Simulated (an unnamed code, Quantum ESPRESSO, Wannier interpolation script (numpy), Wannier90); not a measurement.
# InBi: spin Hall conductivity from Wannier functions, part 3 of 3

How well does InBi turn a charge current into a spin current?

Quantum ESPRESSO and Wannier90; PBE, plane waves, spinors with spin–orbit coupling; Wannier interpolation.

So far. Step 2 (The state with spin–orbit coupling): The run, held to time reversal, converged; its Fermi energy lies at 10.60 eV on this program's zero. Step 6 (Another try): The subspace is picked from the outer window, which must hold at least as many states as functions at every k-point. Its top has to go up.

The database entry behind the starting cell differs from later determinations by our own check (an axis about 1.4 % long against later determinations), so it need not match the best structure at ambient conditions.

## Step 9: Sums over the zone

Level of this step: Wannier interpolation of PBE plane-wave DFT on spinors with spin-orbit coupling, PseudoDojo norm-conserving fully relativistic potentials; rigid bands, intrinsic parts (Wannier interpolation script (numpy)).

The spin Berry curvature peaks sharply where spin–orbit coupling splits states near the Fermi energy, so the sum is repeated on finer meshes, and a temperature smooths the occupation step.

A script takes Wannier90's subspace and gauge as they are, with no iterations of its own, and reads the exact spin matrices. Pairs of states closer than 0.02 eV are damped in the spin and orbital sums (the key broadening serves the optics alone). Meshes are rounded to multiples of the Wannier mesh, and the results are averaged over the point group, which imposes its zeros and equalities. 

The input, berry.in:

```
seed = w
model = wannier90
reduce_mesh = true
fermi_energy = 10.59851
temperature = 300
threads = 4
electrons = 16
meshes = 21 21 21  42 42 42  63 63 63
outer_window = -1.74 22.19
frozen_window = -1.74 12.6
broadening = 0.1
```

Started as:

```console
$ python berry.py berry.in
```

Log:

```text
Wannier interpolation of Berry-phase quantities

 bands 50, functions 32, k-points 27 (3 3 3), neighbours 6
 states in the outer window: 46 to 48; frozen: 18 to 22
 subspace: Omega_I = 56.1719 A^2 [...]; least singular value of the projections 5.25e-01; [...]; share on the trial orbitals 0.9646
 total spread 83.8893 A^2
   n      centre (A)                     spread (A^2)
   1    0.0000    0.0000    0.0000     2.1092
   2    0.0000    0.0000    0.0000     2.1092
   3    0.0000    0.0000    0.0000     3.2101
   4    0.0000    0.0000    0.0000     3.2101
   5    0.0000    0.0000    0.1293     3.1283
   6    0.0000    0.0000    0.1293     3.1283
[...]
sums are averaged over 32 operations of the point group (16 with time reversal)
 Fermi level of the model for 16 electrons at 300 K: 10.5502 eV (-48 meV from the typed one)
 model ready after 6 s

 anomalous Hall conductivity at the Fermi level (S/cm)
   mesh            T = 0: yz          zx          xy    |  T: yz          zx          xy       seconds   points summed
   21   21   21          0.0         0.0         0.0  |         0.0         0.0         0.0       9.1      9261
   42   42   42          0.0         0.0         0.0  |         0.0         0.0         0.0       8.6      7776
   63   63   63          0.0         0.0         0.0  |         0.0         0.0         0.0      21.5     19602
 mesh 21 21 21: spin Hall z:xy x:yz y:zx    1067.8     301.8     470.4; orbital    1397.0     385.2     561.0; Nernst   0.000   0.000   0.000
 mesh 42 42 42: spin Hall z:xy x:yz y:zx    1068.6     302.3     469.3; orbital    1395.2     388.3     560.4; Nernst   0.000   0.000   0.000
 mesh 63 63 63: spin Hall z:xy x:yz y:zx    1061.1     302.4     466.6; orbital    1398.0     388.4     555.9; Nernst   0.000   0.000   0.000
 largest part removed by the averaging on the shifted mesh 21 21 21 (noise of model and mesh): ahc 0, shc 77, ohc 46

 at the Fermi level, T = 300 K: states below 16.000, density of states 0.619 /eV a cell
[...]
plasma energies xx yy zz (eV):    2.376    2.376    1.956
[...]
spin Hall conductivity ((hbar/e) S/cm); rows current, columns field
   x         0.0        0.0        0.0
             0.0        0.0      302.4
             0.0     -466.6        0.0
   y         0.0        0.0     -302.4
             0.0        0.0        0.0
           466.6        0.0        0.0
   z         0.0     1061.1        0.0
         -1061.1        0.0        0.0
             0.0        0.0        0.0
 orbital (atom-centred) Hall conductivity ((hbar/e) S/cm); rows current, columns field
   x         0.0        0.0        0.0
             0.0        0.0      388.4
             0.0     -555.9        0.0
   y         0.0        0.0     -388.4
             0.0        0.0        0.0
           555.9        0.0        0.0
   z         0.0     1398.0        0.0
         -1398.0        0.0        0.0
             0.0        0.0        0.0
[...]
done after 45 s
```

It took 46 s on 4 threads of Intel Xeon at 2.70GHz, shared host; peak memory 0.2 GiB; 2.8 min of CPU time.

The model misses the run's bands near the Fermi energy by more than 50 meV r.m.s. or 400 meV, so its sums are not taken as properties.

Numbers from this step:

```yaml
least_singular_value_of_the_projections: 0.5252
miss_along_the_path_near_the_fermi_energy_r_m_s: 0.0594 eV
miss_along_the_path_near_the_fermi_energy_largest: 0.2943 eV
```

## Step 10: Spin Hall conductivity by postw90

postw90 gives one component by its own formula, as a check of size and sign.

The input, w.win:

```
(the same file with)
berry = true
berry_task = shc
shc_method = qiao
berry_kmesh = 21 21 21
shc_alpha = 2
shc_beta = 3
shc_gamma = 1
kubo_adpt_smr = false
kubo_smr_fixed_en_width = 0.1
fermi_energy_min = 9.5985
fermi_energy_max = 11.5985
fermi_energy_step = 0.1
```

Started as:

```console
$ OMP_NUM_THREADS=1 mpirun -n 4 postw90.x w > shc.out
```

Log:

```text
[excerpt: banners, tables of k-points and intermediate centres left out]
                                    SYSTEM
                                    ------
                              Lattice Vectors (Ang)
                    a_1     4.958900   0.000000   0.000000
                    a_2     0.000000   4.958900   0.000000
                    a_3     0.000000   0.000000   4.839600
                   Unit Cell Volume:     119.00910  (Ang^3)
                        Reciprocal-Space Vectors (Ang^-1)
                    b_1     1.267052   0.000000   0.000000
                    b_2     0.000000   1.267052   0.000000
                    b_3     0.000000   0.000000   1.298286
 *----------------------------------------------------------------------------*
 |   Site       Fractional Coordinate          Cartesian Coordinate (Ang)     |
 +----------------------------------------------------------------------------+
 | in   1   0.00000   0.00000   0.00000   |    0.00000   0.00000   0.00000    |
 | in   2   0.50000   0.50000   0.00000   |    2.47945   2.47945   0.00000    |
 | bi   1   0.00000   0.50000   0.39180   |    0.00000   2.47945   1.89616    |
 | bi   2   0.50000   0.00000   0.60820   |    2.47945   0.00000   2.94344    |
 *----------------------------------------------------------------------------*
 *-------------------------------- POSTW90 -----------------------------------*
 |  Number of Wannier Functions               :                32             |
 |  Number of electrons per state             :                 1             |
 |  Scissor shift applied to conduction bands :             0.000             |
 |  Number of valence bands                   :       not defined             |
 |  Fermi energy     :      21 steps from    9.598 to   11.598 eV             |
[... cut ...]
 +----------------------------------------------------------------------------+
 | Completeness relation is fully satisfied [Eq. (B1), PRB 56, 12847 (1997)]  |
 +----------------------------------------------------------------------------+
 |                  b_k Vectors (Ang^-1) and Weights (Ang^2)                  |
 |                  ----------------------------------------                  |
 |            No.         b_k(x)      b_k(y)      b_k(z)        w_b           |
 |            ---        --------------------------------     --------        |
 +----------------------------------------------------------------------------+
 |                           b_k Directions (Ang^-1)                          |
 |                           -----------------------                          |
 |            No.           x           y           z                         |
 |            ---        --------------------------------                     |
 +----------------------------------------------------------------------------+
 Reading restart information from file w.chk :
 written on   at 20:02:59 ... done
 Reading overlaps from w.mmn in get_AA_R
 Reading spin matrices from w.spn in get_SS_R : Created
 Reading spin matrices from w.spn in get_SHC_R : Created
 Reading overlaps from w.mmn in get_SHC_R
 Properties calculated in module  b e r r y
   * Spin Hall Conductivity
     Qiao's SHC (Phys.Rev.B 98.214402)
     Fermi energy scan
 Calculation started
 Interpolation grid: 21 21 21
 Using fixed smearing
       fixed smearing width    0.100 eV
 Output data files related to Spin Hall conductivity:
   * w-shc-fermiscan.dat
 All done: postw90 exiting
```

T = 0 K, mesh [21, 21, 21]. Table of spin Hall conductivity, x:yz by shift of the Fermi energy, zero at the Fermi energy typed for the model:

```csv
shift of the Fermi energy (eV),"spin Hall conductivity, x:yz ((hbar/e) S/cm)"
-1.000,184
-0.900,244
-0.800,251
-0.700,366
-0.600,535
-0.500,673
-0.400,666
-0.300,595
-0.200,467
-0.100,346
0.000,199
0.100,160
0.200,106
0.300,50.5
0.400,5.9
0.500,-54.7
0.600,28.5
0.700,47.6
0.800,102
0.900,146
1.000,168
```

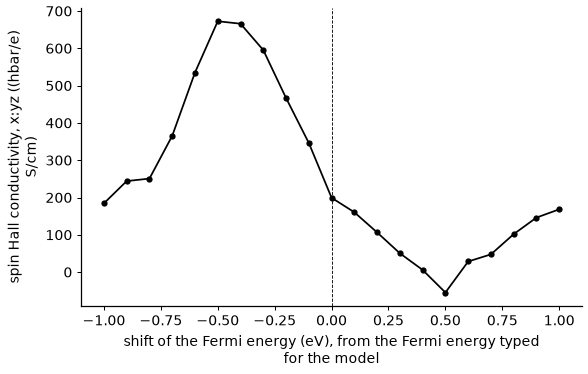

Spin Hall conductivity, x:yz against shift of the Fermi energy.

The scan is centred on the Fermi energy typed for the model. At zero temperature and on this coarse mesh it is a rough check.

## Step 11: Results

* Hall conductivities: none obtained

**Reading.** No Hall value is taken from this chain: the model missed its limits, as told above.

[Logs and program files are shortened in this print: banners, set-up blocks, solver, clock and traceback lines can be left out without a mark of their own.]

[Logs are printed without paths, hosts, clocks, repeated set-up lines and the standing remarks that a program may print on its own settings, such as how far it seeks lower states.]

[Hosts, paths, dates, database ids (printed as entryN), source tags and the programs' standing remarks are cut or masked in the printed files.]

[Where a cell is said to come from a database of computed structures, the database is the Materials Project.]

[Lattice constants of own cells that a recipe calls measured were typed without a cited source.]

[This study's Quantum ESPRESSO runs used version 7.5.]
